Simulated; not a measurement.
# CS+ (quartet): correlated methods under varied settings at distance C1–S2 = 1.482 Å

Aim: run CS+ (quartet) at one geometry under a spread of methods and options, and see what each costs and gives.

Program: an electronic-structure code, Gaussian basis. Level of theory: the settings change from run to run. These are calculated values, not measurements.

15 further runs of the same task are left out: 10 that didn't finish, 5 set aside as unsound or not needed. Runs told in other sessions of the task aren't counted.

### 1 The geometry

The geometry derives from a PBE0/def2-TZVP stationary point (not a proven minimum). One bond is set to the value named and the two fragments are kept rigid.

2 atoms, charge 1, spin multiplicity 4.

Atoms are counted from 1 here; the program's logs count them from 0.

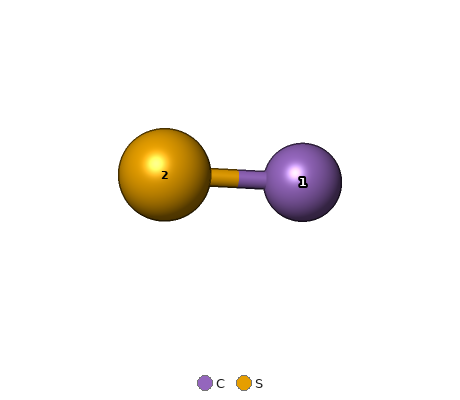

The geometry (carbon purple, sulfur amber); atoms are numbered from 1 in the order of the file.

### 2 MRCISD+Q(5,4)/6-31G

File in.yaml:

```yaml
crystal:
  periodic: [false, false, false]
  atoms:
    - {symbol: C, position_ang: [0.000000, 0.000000, 0.000000]}
    - {symbol: S, position_ang: [0.000000, 0.000000, 1.482000]}
basis:
  gaussian: {orbitals: 6-31G, point_charges: [{charge: 0.50, position_ang: [3.400, 0.970, 0.517]}]}
total_charge: 1
magnetization: {spin_polarized: false, initial_magnetization: 3}
correlation: {method: fic_mrcisd_q, electrons: valence, active_space: {window: {electrons: 5, orbitals: 4}}}
accuracy: high
```

The run is started by

```sh
dft run in.yaml --threads 1 --pin off --events-out ev --progress --plain --max-ram 2393MiB
```

Output, shortened:

```text
Functional definition: HF
  name "HF"
  cite "Fock, Z. Phys. 61, 126 (1930) doi:10.1007/BF01340294"
  parent pbe
[...]
460 factors; integrals over basis functions are off by at most 3.0e-9 eV
[...]
mean field -11828.02762645 eV, -434.6719979469 hartree, gradient 7.8e-8 eV, S^2 3.750000; 11 other end points of the search recorded, 0 dependent functions left out
reference -11828.02762645 eV, -434.6719979469 hartree; 12, 9 occupied and 10, 13 virtual orbitals, 460 factors
state -11828.02762645 eV, -434.6719979469 hartree
contracted CI cycle   1: correlation 0.00000000 eV, 0.0000000000 hartree, residual 1.10e1 eV
contracted CI cycle   2: correlation -2.38572123 eV, -0.0876736381 hartree, residual 2.48e0 eV
contracted CI cycle   3: correlation -2.62658565 eV, -0.0965252422 hartree, residual 1.51e0 eV
contracted CI cycle   4: correlation -2.71472469 eV, -0.0997642924 hartree, residual 8.81e-1 eV
contracted CI cycle   5: correlation -2.75011540 eV, -0.1010648770 hartree, residual 5.79e-1 eV
contracted CI cycle   6: correlation -2.76635265 eV, -0.1016615847 hartree, residual 3.49e-1 eV
contracted CI cycle   7: correlation -2.77076964 eV, -0.1018239060 hartree, residual 1.17e-1 eV
contracted CI cycle   8: correlation -2.77111218 eV, -0.1018364943 hartree, residual 3.34e-2 eV
contracted CI cycle   9: correlation -2.77114105 eV, -0.1018375551 hartree, residual 1.15e-2 eV
contracted CI cycle  10: correlation -2.77114471 eV, -0.1018376897 hartree, residual 4.54e-3 eV
contracted CI cycle  11: correlation -2.77114535 eV, -0.1018377132 hartree, residual 2.30e-3 eV
contracted CI cycle  12: correlation -2.77114547 eV, -0.1018377178 hartree, residual 8.44e-4 eV
contracted CI cycle  13: correlation -2.77114549 eV, -0.1018377184 hartree, residual 2.73e-4 eV
contracted CI cycle  14: correlation -2.77114549 eV, -0.1018377185 hartree, residual 7.62e-5 eV
contracted CI cycle  15: correlation -2.77114549 eV, -0.1018377185 hartree, residual 2.79e-5 eV
contracted CI cycle  16: correlation -2.77114549 eV, -0.1018377185 hartree, residual 1.76e-5 eV
contracted CI cycle  17: correlation -2.77114549 eV, -0.1018377185 hartree, residual 9.17e-6 eV
contracted CI cycle  18: correlation -2.77114549 eV, -0.1018377185 hartree, residual 3.56e-6 eV
contracted CI cycle  19: correlation -2.77114549 eV, -0.1018377185 hartree, residual 1.49e-6 eV
contracted CI cycle  20: correlation -2.77114549 eV, -0.1018377185 hartree, residual 6.73e-7 eV
contracted CI cycle  21: correlation -2.77114549 eV, -0.1018377185 hartree, residual 3.39e-7 eV
contracted CI cycle  22: correlation -2.77114549 eV, -0.1018377185 hartree, residual 1.21e-7 eV
state -11828.02762645 eV, -434.6719979469 hartree; corrected -11831.35606462 eV, -434.7943157936 hartree
WARN: 1 active orbitals are nearly empty or full. The corrections depend on them more than the energy does, and are more stable in an active space without them
Total energy: -11831.35606462 eV, -434.7943157936 hartree
```

It took 0.9 s on 1 thread of Arm Neoverse V2, shared host.

From the report: 4 determinants; active occupations 2.00, 1.00, 1.00, 1.00. The report marks this result as in doubt.

### 3 CASCI(9,6)/6-31G

File in.yaml:

```yaml
crystal:
  periodic: [false, false, false]
  atoms:
    - {symbol: C, position_ang: [0.000000, 0.000000, 0.000000]}
    - {symbol: S, position_ang: [0.000000, 0.000000, 1.482000]}
basis:
  gaussian: {orbitals: 6-31G}
total_charge: 1
magnetization: {spin_polarized: false, initial_magnetization: 3}
correlation: {active_space: {window: {electrons: 9, orbitals: 6}, fixed_orbitals: true}}
```

Launched as before.

Output, shortened:

```text
Functional definition: HF
  name "HF"
  cite "Fock, Z. Phys. 61, 126 (1930) doi:10.1007/BF01340294"
  parent pbe
[...]
267 factors; integrals over basis functions are off by at most 1.4e-4 eV
[...]
mean field -11829.99057253 eV, -434.7441348850 hartree, gradient 6.7e-6 eV, S^2 3.750000; 11 other end points of the search recorded, 0 dependent functions left out
reference -11829.99057253 eV, -434.7441348850 hartree; 12, 9 occupied and 10, 13 virtual orbitals, 267 factors
state -11830.00070859 eV, -434.7445073783 hartree
Total energy: -11830.00070859 eV, -434.7445073783 hartree
```

Wall time 0.3 s (1 thread of Arm Neoverse V2, shared host).

From the report: 4 determinants; active occupations 2.00, 2.00, 2.00, 1.00, 1.00, 1.00.

### 4 CCSDT on ROHF/6-31G

Changes to in.yaml since step 3:

```diff
@@ -9,2 +9,2 @@
 magnetization: {spin_polarized: false, initial_magnetization: 3}
-correlation: {active_space: {window: {electrons: 9, orbitals: 6}, fixed_orbitals: true}}
+correlation: {method: ccsdt, electrons: outside_noble_gas}
```

The command is unchanged.

Output, shortened:

```text
Functional definition: HF
  name "HF"
  cite "Fock, Z. Phys. 61, 126 (1930) doi:10.1007/BF01340294"
  parent pbe
[...]
451 factors; integrals over basis functions are off by at most 5.1e-8 eV
[...]
mean field -11829.99072970 eV, -434.7441406608 hartree, gradient 4.9e-6 eV, S^2 3.750000; 11 other end points of the search recorded, 0 dependent functions left out
[...]
determinant -11829.99072970 eV, -434.7441406608 hartree, with singles and doubles -11832.85314477 eV, -434.8493324743 hartree
determinant -11829.27665167 eV, -434.7178987772 hartree, with singles and doubles -11831.79096570 eV, -434.8102981136 hartree
determinant -11826.83726219 eV, -434.6282528674 hartree, with singles and doubles -11829.15697534 eV, -434.7135007532 hartree
6 core orbitals not correlated: weight in the atoms' cores, before any rotation towards them, 1.000 or more for the frozen orbitals, at most 0.000 for the correlated occupied ones
reference -11829.99072970 eV, -434.7441406608 hartree; 6, 3 occupied and 10, 13 virtual orbitals, 451 factors
second order -2.07841181 eV of doubles, -0.03614956 eV of singles
cycle   1  -2.40279065 eV  change   -2.9e-1 eV  update   8.6e-2
[...]
cycle  23  -3.42075366 eV  change  -2.3e-10 eV  update   7.0e-7
WARN: these amplitudes may be one of several solutions (largest doubles amplitude 0.97, level shift 0.00 eV)
Total energy: -11833.41148336 eV, -434.8698510392 hartree
```

Wall time 1.8 s (1 thread of Arm Neoverse V2, shared host).

From the report: correlation -3.4208 eV; T1 0.036; largest double amplitude 0.97. The report flags that the cluster equations may have other roots.

### 5 HF (ROHF)/def2-SVP

File in.yaml:

```yaml
crystal:
  periodic: [false, false, false]
  atoms:
    - {symbol: C, position_ang: [0.000000, 0.000000, 0.000000]}
    - {symbol: S, position_ang: [0.000000, 0.000000, 1.482000]}
basis:
  gaussian: {orbitals: def2-SVP}
total_charge: 1
magnetization: {spin_polarized: false, initial_magnetization: 3}
hamiltonian: {xc: hf}
output: {orbitals: {seedname: orbitals}}
```

Launched as before.

Output:

```text
Functional definition: HF
  name "HF"
  cite "Fock, Z. Phys. 61, 126 (1930) doi:10.1007/BF01340294"
  parent pbe
  exchange = exact_x
  correlation = 0
304 factors; integrals over basis functions are off by at most 1.2e-3 eV
mean field evaluation 1: about -11825.9190 eV, gradient 9.2e0 eV
mean field evaluation 2: about -11825.9253 eV, gradient 9.2e0 eV
mean field evaluation 4: about -11827.1148 eV, gradient 2.6e0 eV
mean field evaluation 8: about -11827.2832 eV, gradient 3.8e-1 eV
mean field evaluation 16: about -11827.3860 eV, gradient 8.4e-1 eV
mean field evaluation 32: about -11827.2915 eV, gradient 5.7e-2 eV
mean field -11828.07468980 eV, -434.6737274933 hartree, gradient 1.9e-5 eV, S^2 3.750000; 2 other end points of the search recorded, 0 dependent functions left out
reference -11828.07468980 eV, -434.6737274933 hartree; 12, 9 occupied and 20, 23 virtual orbitals, 304 factors
Total energy: -11828.07468980 eV, -434.6737274933 hartree
```

Run time: 0.18 s. Hardware: 1 thread of Arm Neoverse V2, shared host.

### 6 CASSCF(3,5)/6-31G

File in.yaml:

```yaml
crystal:
  periodic: [false, false, false]
  atoms:
    - {symbol: C, position_ang: [0.000000, 0.000000, 0.000000]}
    - {symbol: S, position_ang: [0.000000, 0.000000, 1.482000]}
basis:
  gaussian: {orbitals: 6-31G}
total_charge: 1
magnetization: {spin_polarized: false, initial_magnetization: 3}
correlation: {active_space: {window: {electrons: 3, orbitals: 5}, states: [{multiplicity: 4, weights: [0.5, 0.5]}]}}
```

The command is unchanged.

Output, shortened:

```text
Functional definition: HF
  name "HF"
  cite "Fock, Z. Phys. 61, 126 (1930) doi:10.1007/BF01340294"
  parent pbe
[...]
451 factors; integrals over basis functions are off by at most 5.1e-8 eV
[...]
mean field -11829.99072970 eV, -434.7441406608 hartree, gradient 5.8e-6 eV, S^2 3.750000; 11 other end points of the search recorded, 0 dependent functions left out
reference -11829.99072970 eV, -434.7441406608 hartree; 12, 9 occupied and 10, 13 virtual orbitals, 451 factors
state -11829.94670817 eV, -434.7425228995 hartree
state -11829.27342863 eV, -434.7177803328 hartree
Total energy: -11829.61006840 eV, -434.7301516161 hartree
```

Run time: 0.87 s. Hardware: 1 thread of Arm Neoverse V2, shared host.

From the report: 10 determinants; active occupations (of the averaged states) 1.00, 1.00, 0.50, 0.50, 0.00.

### 7 CASCI(9,6)/6-31G

Changes to in.yaml since step 6:

```diff
@@ -9,2 +9,3 @@
 magnetization: {spin_polarized: false, initial_magnetization: 3}
-correlation: {active_space: {window: {electrons: 3, orbitals: 5}, states: [{multiplicity: 4, weights: [0.5, 0.5]}]}}
+correlation: {active_space: {window: {electrons: 9, orbitals: 6}, fixed_orbitals: true}}
+output: {forces: true}
```

The command is unchanged.

Output, shortened:

```text
Functional definition: HF
  name "HF"
  cite "Fock, Z. Phys. 61, 126 (1930) doi:10.1007/BF01340294"
  parent pbe
[...]
267 factors; integrals over basis functions are off by at most 1.4e-4 eV
[...]
mean field -11829.99057253 eV, -434.7441348850 hartree, gradient 6.7e-6 eV, S^2 3.750000; 11 other end points of the search recorded, 0 dependent functions left out
reference -11829.99057253 eV, -434.7441348850 hartree; 12, 9 occupied and 10, 13 virtual orbitals, 267 factors
state -11830.00070859 eV, -434.7445073783 hartree
[...]
Total energy: -11830.00070859 eV, -434.7445073783 hartree
Atom 0 at     0.000000     0.000000     0.000000 Å, force    -0.000000     0.000000   -13.447290 eV/Å
Atom 1 at     0.000000     0.000000     1.482000 Å, force    -0.000000     0.000000    13.447290 eV/Å
Dipole moment:    -0.000000     0.000000    -0.296611 e Å
```

Run time: 0.36 s. Hardware: 1 thread of Arm Neoverse V2, shared host.

From the report: 4 determinants; active occupations 2.00, 2.00, 2.00, 1.00, 1.00, 1.00.

### 8 BCCD on UHF/6-31G

File in.yaml:

```yaml
crystal:
  periodic: [false, false, false]
  atoms:
    - {symbol: C, position_ang: [0.000000, 0.000000, 0.000000]}
    - {symbol: S, position_ang: [0.000000, 0.000000, 1.482000]}
basis:
  gaussian: {orbitals: 6-31G}
total_charge: 1
magnetization: {spin_polarized: true, initial_magnetization: 3}
correlation: {method: bccd, electrons: outside_noble_gas}
```

Same command.

Output, shortened:

```text
Functional definition: HF
  name "HF"
  cite "Fock, Z. Phys. 61, 126 (1930) doi:10.1007/BF01340294"
  parent pbe
[...]
267 factors; integrals over basis functions are off by at most 1.4e-4 eV
[...]
mean field -11830.20675495 eV, -434.7520794422 hartree, gradient 2.5e-6 eV, S^2 3.937009; 9 other end points of the search recorded, 0 dependent functions left out
determinant -11830.20675495 eV, -434.7520794422 hartree, with singles and doubles -11832.85490611 eV, -434.8493972023 hartree
determinant -11829.34197404 eV, -434.7202993300 hartree, with singles and doubles -11831.79333447 eV, -434.8103851641 hartree
determinant -11826.93912609 eV, -434.6319962966 hartree, with singles and doubles -11829.15819853 eV, -434.7135457045 hartree
6 core orbitals not correlated: weight in the atoms' cores, before any rotation towards them, 1.000 or more for the frozen orbitals, at most 0.000 for the correlated occupied ones
reference -11830.20675495 eV, -434.7520794422 hartree; 6, 3 occupied and 10, 13 virtual orbitals, 267 factors
second order -1.85655330 eV of doubles, -0.00000000 eV of singles
cycle   1  -2.65076831 eV  change   -2.6e-3 eV  update   2.3e-2
[...]
cycle  14  -2.78217886 eV  change    4.4e-6 eV  update   8.8e-6
WARN: the results are in doubt because among natural orbitals full CI differs from the method by -0.244 eV
Total energy: -11832.98893381 eV, -434.8543226294 hartree
In doubt: among natural orbitals full CI differs from the method by -0.244 eV
```

Run time: 0.9 s. Hardware: 1 thread of Arm Neoverse V2, shared host.

From the report: ⟨S²⟩ of the determinant 3.937 (pure quartet: 3.75); correlation -2.7822 eV; largest double amplitude 0.49. Mind the lines of doubt at the end of the log.

### 9 CCSD(T) on UHF/6-31G

Changes to in.yaml since step 8:

```diff
@@ -9,2 +9,4 @@
 magnetization: {spin_polarized: true, initial_magnetization: 3}
-correlation: {method: bccd, electrons: outside_noble_gas}
+correlation: {method: ccsd_t, electrons: outside_noble_gas}
+scf: {lower_state_search: off}
+output: {forces: true}
```

Launched as before.

Output, shortened:

```text
Functional definition: HF
  name "HF"
  cite "Fock, Z. Phys. 61, 126 (1930) doi:10.1007/BF01340294"
  parent pbe
[...]
267 factors; integrals over basis functions are off by at most 1.4e-4 eV
[...]
mean field -11830.20675495 eV, -434.7520794422 hartree, gradient 2.5e-6 eV, S^2 3.937009; 1 other end points of the search recorded, 0 dependent functions left out
6 core orbitals not correlated: weight in the atoms' cores, before any rotation towards them, 1.000 or more for the frozen orbitals, at most 0.000 for the correlated occupied ones
reference -11830.20675495 eV, -434.7520794422 hartree; 6, 3 occupied and 10, 13 virtual orbitals, 267 factors
second order -1.85655330 eV of doubles, -0.00000000 eV of singles
cycle   1  -2.14384008 eV  change   -2.9e-1 eV  update   7.1e-2
[...]
cycle  18  -2.80179329 eV  change   -2.0e-6 eV  update   7.4e-7
perturbative correction -0.24365367 eV, -0.0089541071 hartree
[...]
Total energy: -11833.25220190 eV, -434.8639975535 hartree
Atom 0 at     0.000000     0.000000     0.000000 Å, force     0.000000     0.000000   -14.516651 eV/Å
Atom 1 at     0.000000     0.000000     1.482000 Å, force     0.000000     0.000000    14.516651 eV/Å
Dipole moment:     0.000000    -0.000000    -0.095728 e Å
Checks for a lower state left out: starts, cluster_reference, orbital_swaps, neighbouring_geometries, increment
```

Run time: 0.42 s. Hardware: 1 thread of Arm Neoverse V2, shared host.

From the report: ⟨S²⟩ of the determinant 3.937 (pure quartet: 3.75); correlation -3.0454 eV; T1 0.045; largest double amplitude 0.49.

### 10 CCSDT(Q)/6-31G*

File in.yaml:

```yaml
crystal:
  periodic: [false, false, false]
  atoms:
    - {symbol: C, position_ang: [0.000000, 0.000000, 0.000000]}
    - {symbol: S, position_ang: [0.000000, 0.000000, 1.482000]}
basis:
  gaussian: {orbitals: "6-31G*"}
total_charge: 1
magnetization: {spin_polarized: true, initial_magnetization: 3}
hamiltonian: {xc: {name: PBE0}}
correlation: {method: ccsdt_q, electrons: valence}
scf: {lower_state_search: off}
```

Launched as before.

Output, shortened:

```text
Functional definition: PBE0
  name "PBE0"
  cite "Adamo & Barone, J. Chem. Phys. 110, 6158 (1999) doi:10.1063/1.478522"
  cite "Perdew, Burke & Ernzerhof, Phys. Rev. Lett. 77, 3865 (1996) doi:10.1103/PhysRevLett.77.3865"
  parent pbe
[...]
539 factors; integrals over basis functions are off by at most 1.3e-7 eV
[...]
mean field -11848.90699059 eV, -435.4393004266 hartree, gradient 1.2e-6 eV, S^2 3.774044; 0 other end points of the search recorded, 0 dependent functions left out
6 core orbitals not correlated: weight in the atoms' cores, before any rotation towards them, 1.000 or more for the frozen orbitals, at most 0.000 for the correlated occupied ones
reference -11831.94095125 eV, -434.8158099807 hartree; 6, 3 occupied and 22, 25 virtual orbitals, 539 factors
second order -4.51211602 eV of doubles, -0.14245505 eV of singles
cycle   1  -4.96609808 eV  change   -3.1e-1 eV  update   7.6e-2
[...]
cycle  24  -5.89610986 eV  change    1.1e-6 eV  update   5.2e-7
perturbative correction -0.09759893 eV, -0.0035866944 hartree
WARN: these amplitudes may be one of several solutions (largest doubles amplitude 0.87, level shift 0.00 eV)
Total energy: -11837.93466003 eV, -435.0360747158 hartree
Checks for a lower state left out: stability, starts, cluster_reference, orbital_swaps, neighbouring_geometries, increment
```

Wall time 5.5 s (1 thread of Arm Neoverse V2, shared host).

From the report: ⟨S²⟩ of the determinant 3.774 (pure quartet: 3.75); correlation -5.9937 eV; T1 0.011; largest double amplitude 0.87. The orbitals are Kohn-Sham ones, so correlation energy and T1 don't compare with those on Hartree-Fock orbitals. The report flags that the cluster equations may have other roots.

### 11 The runs in one table

Where basis and cores are those of an earlier FCI/6-31G run (-11833.4182 eV), and the records show the same count of frozen orbitals and kind of state, the miss against it is given; a blank cell means that this couldn't be shown. † marks a result that the program doubts.

```csv
level,correlated,functions,energy (eV),from FCI (meV),time
"MRCISD+Q(5,4)/6-31G (beside a point charge) †",valence,22,-11831.3561,,0.9 s
"CASCI(9,6)/6-31G",,22,-11830.0007,3417.5,0.3 s
CCSDT on ROHF/6-31G †,outside noble gas,22,-11833.4115,6.7,1.8 s
HF (ROHF)/def2-SVP,,32,-11828.0747,,0.18 s
"CASSCF(3,5)/6-31G (mean of several states)",,22,-11829.6101,,0.87 s
"CASCI(9,6)/6-31G",,22,-11830.0007,3417.5,0.36 s
BCCD on UHF/6-31G †,outside noble gas,22,-11832.9889,429.2,0.9 s
CCSD(T) on UHF/6-31G,outside noble gas,22,-11833.2522,166.0,0.42 s
CCSDT(Q)/6-31G* (on PBE0 orbitals) †,valence,34,-11837.9347,,5.5 s
```

### 12 Summary of results

| quantity | value |
| --- | --- |
| runs | 9 |
| quickest | HF (ROHF)/def2-SVP, 0.18 s |
| slowest | CCSDT(Q)/6-31G* (on PBE0 orbitals) †, 5.5 s |

**Reading.** Total energies in different bases, with other cores or another treatment of relativity can't be set against each other. CCSDT(Q)/6-31G* (on PBE0 orbitals) † took 31 times as long as HF (ROHF)/def2-SVP; the jobs differ in more than the method. Among the correlated runs with a miss given, it spans +7 to +429 meV. Hartree-Fock, CASSCF and CASCI lack dynamic correlation by design.
